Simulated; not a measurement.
**A series of single points on TaV**

System: TaV (2 atoms in the cell).
Method: Kohn-Sham DFT of a periodic cell, PBE, built-in PAW earlier set, spin-polarised.

The 6 runs differ only in the geometry, by an even scaling of the cell at fixed fractional positions. The structure derives from a Materials Project entry.

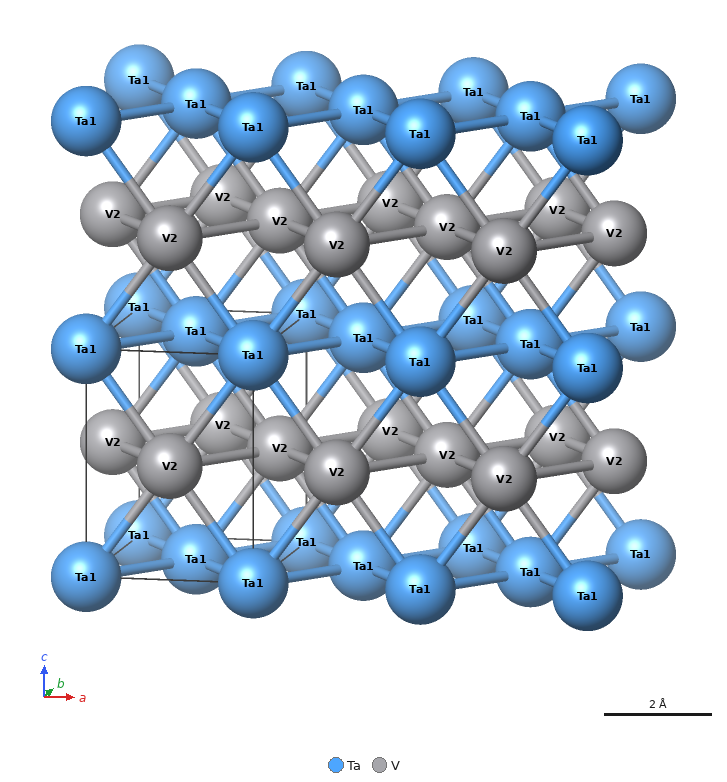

Figure 1. The structure of run 4 (ball-and-stick view of the cell 2 times as large as that of the calculation, set on its symmetry axes, repeated 3 × 1 × 2, seen slightly off an axis; atoms are numbered from 1 in the order of the input). An atom can appear more than once, as a periodic image.

**Input of run 4**
```yaml
crystal:
  lattice:
    - [1.6067, -2.307775, 0.0]
    - [1.6067, 2.307775, 0.0]
    - [0.0, 0.0, 4.341361]
  atoms:
    - { symbol: Ta, position: [0.0, 0.0, 0.0] }
    - { symbol: V, position: [0.5, 0.5, 0.5], spin: 2.0 }
hamiltonian:
  xc: pbe
  pseudopotentials: { kind: paw, level: accurate }
magnetization:
  spin_polarized: true
kpoints:
  mp_grid: { grid: [10, 10, 6] }
scf:
  occupations: { method: fermi_dirac, width: 0.05 }
output:
  forces: true
  stress: true
  eigenvalues: true
```

Command:
```bash
dft run input.yaml --threads 2 --pin off --max-ram 5632MiB --backend cpu --events-out ev --progress --plain --runs-dir out
```

Run 5 differs from it as follows:
```diff
-    - [1.6067, -2.307775, 0.0]
-    - [1.6067, 2.307775, 0.0]
-    - [0.0, 0.0, 4.341361]
+    - [1.6173407075, -2.3230587236, 0.0]
+    - [1.6173407075, 2.3230587236, 0.0]
+    - [0.0, 0.0, 4.370112573]
```

**Results, with one run withheld**

| run | volume per atom (Å³) | free energy per atom, from the lowest run given (meV) | pressure (GPa) |
| --- | --- | --- | --- |
| 1 | 15.132 | 35.75 | 12.51 |
| 2 | 15.453 | 15.29 | 7.92 |
| 3 | 15.775 | 3.64 | 3.74 |
| 4 | 16.097 | 0.00 | −0.06 |
| 5 | 16.419 | ? | ? |
| 6 | 16.741 | 13.99 | −6.69 |

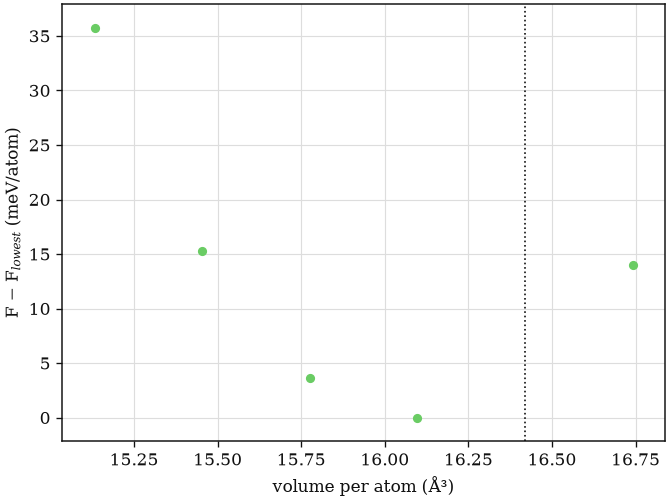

Figure 2. Free energy per atom of the runs given; the dotted line marks run 5.

Fit the runs given and predict run 5.

A cubic polynomial in V^(−2/3) (the Birch–Murnaghan form), fitted to the 5 runs given, misses them by at most 0.01 meV per atom. With x = V^(−2/3) − 0.15866 Å⁻², it reads F = 2.5914 + 2935.2 x + 8.3153e+05 x² − 4.8664e+05 x³ (meV per atom). At run 5 it gives 3.68 meV per atom, and the run itself gives 3.67. The slope of the fit gives a pressure −dF/dV of −3.53 GPa there, and the run prints −3.53 GPa. The fit has its minimum at 16.091 Å³ per atom, where V d²F/dV² gives 182 GPa. Cell shape and fractional positions are held, so this is the stiffness under even scaling; the relaxed bulk modulus wasn't computed.

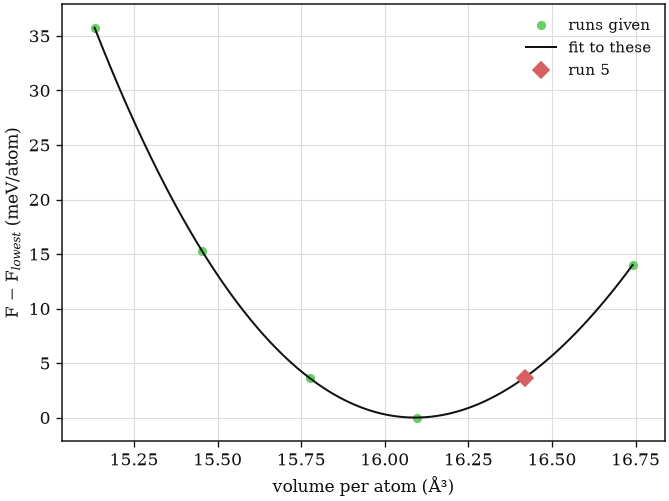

Figure 3. The fit and the withheld run.

**Output, shortened to warnings, some set-up lines, iterations and results (run 5)**
```
WARN: the starting moments were not kept: the SCF closed with an absolute magnetisation of 2.7e-5 μB, where they sum to 2 μB in size (1 site). That is at most 0.1 of that sum. Measured as dr2_m measures the in/out step, that magnetisation stands 2.9e-10 eV from none, at or under the dr2_threshold of 1.0e-7 eV: it is no larger than a step whose dr2_m would equal this threshold. The system may hold …
Basis set: ecut = 930 eV, 2095 PW (Γ), exchange–correlation on 60×60×90 points (8 copies of the dense FFT grid, shifted against one another)
Symmetry: 8 space group operations
k-points: 124 of 600
Initial density: superposition of atomic densities (chi_scale 0.1, normalization cell)
[...]
SCF iter   1: F=—  HF=-19694.269308 eV  |F-HF|=—  |Δ(HF+E_count)|=         —  Δρ=7.39e-2 (↑7.39e-2 ↓4.45e-2)  dr2=1.05e0  dr2_m=8.88e-1  M=0.895 μB ∫|m|=0.968 μB  β_m=0.30  …
SCF iter   2: F=—  HF=-19694.061410 eV  |F-HF|=—  |Δ(HF+E_count)|=   2.08e-1  Δρ=5.30e-2 (↑5.30e-2 ↓3.51e-2)  dr2=5.25e-1  dr2_m=4.95e-1  M=0.833 μB ∫|m|=0.904 μB  β_m=0.65  …
SCF iter   3: F=—  HF=-19693.903749 eV  |F-HF|=—  |Δ(HF+E_count)|=   1.58e-1  Δρ=1.17e-2 (↑9.71e-3 ↓1.17e-2)  dr2=5.21e-2  dr2_m=2.21e-2  M=0.594 μB ∫|m|=0.649 μB  β_m=0.54  …
SCF iter   4: F=—  HF=-19693.856360 eV  |F-HF|=—  |Δ(HF+E_count)|=   4.74e-2  Δρ=5.16e-3 (↑4.51e-3 ↓5.16e-3)  dr2=1.77e-3  dr2_m=6.04e-3  M=0.537 μB ∫|m|=0.582 μB  β_m=0.72  …
SCF iter   5: F=—  HF=-19693.859364 eV  |F-HF|=—  |Δ(HF+E_count)|=   3.00e-3  Δρ=3.28e-3 (↑3.06e-3 ↓3.28e-3)  dr2=3.21e-4  dr2_m=2.91e-3  M=0.456 μB ∫|m|=0.487 μB  β_m=0.86  …
[... 6 lines ...]
SCF iter  12: F=—  HF=-19693.863658 eV  |F-HF|=—  |Δ(HF+E_count)|=   5.27e-7  Δρ=9.93e-6 (↑9.19e-6 ↓9.93e-6)  dr2=7.90e-8  dr2_m=1.46e-8  M=0.001 μB ∫|m|=0.001 μB  β_m=0.90  …
SCF iter  13: F=—  HF=-19693.863658 eV  |F-HF|=—  |Δ(HF+E_count)|=   6.63e-9  Δρ=4.06e-6 (↑3.83e-6 ↓4.06e-6)  dr2=1.79e-8  dr2_m=2.46e-9  M=0.000 μB ∫|m|=0.000 μB  β_m=0.95  …
SCF iter  14: F=—  HF=-19693.863658 eV  |F-HF|=—  |Δ(HF+E_count)|=   4.47e-9  Δρ=9.96e-7 (↑5.77e-7 ↓9.96e-7)  dr2=2.45e-10  dr2_m=1.21e-10  M=0.000 μB ∫|m|=0.000 μB  β_m=0.98 …
SCF iter  15: F=-19693.863658 eV  HF=-19693.863658 eV  |F-HF|=1.27e-10  |Δ(HF+E_count)|=  3.17e-10  Δρ=2.48e-7 (↑2.48e-7 ↓2.34e-7)  dr2=1.34e-10  dr2_m=3.10e-12  M=0.000 μB …
SCF 1 converged in 15 iterations: F = -19693.863658 eV  dr2 = 1.34e-10
the search or the solves at the SCF's close seem to have found levels that the self-consistency loop had missed (the run counts 1). By its estimate they hold under 1e-12 electrons; where the run keeps them, the occupations were computed again with them
WARN: the starting moments were not kept: the SCF closed with an absolute magnetisation of 2.7e-5 μB, where they sum to 2 μB in size (1 site). That is at most 0.1 of that sum. Measured as dr2_m measures the in/out step, that magnetisation stands 2.9e-10 eV from none, at or under the dr2_threshold …
SCF converged after 15 iterations
Magnetization: 0.0000 μB (20.0000 up, 20.0000 down)
Absolute magnetization: 0.0000 μB (∫|ρ↑−ρ↓|, with the PAW one-centre terms)
Spin contamination: 0.0000 ħ² per cell (⟨S²⟩ above its minimum at these occupations)
Per-site moments (μB) at R_I (Å): [(2.43704179174108e-6, 1.1213827438081425), (1.8867678336760224e-5, 1.1213827438081425)]
Free energy (F): -19693.863658 eV
Harris-Foulkes:  -19693.863658 eV  (|F-HF|=1.27e-10)
Internal energy: -19693.833386 eV  (E = F + TS)
E sigma→0 (E₀):  -19693.848522 eV
Entropy (-TS):   -0.030272 eV (-15.136 meV/atom)
Fermi energy:    19.150058 eV
--- Per-component energies (eV) ---
  E_band       = -203.287465
  E_kinetic    = 1128.799759
[...]
```

The program warns: some starting moments were not kept. Spin–orbit coupling is left out, which matters for Ta.

Run times: 6 timed runs behind this (PBE single point; inputs of 2 atoms) took 26 to 33 s of wall time each (median 30 s), on 2 threads of Arm Neoverse V2. The hosts were shared with other jobs. The program was a development build.
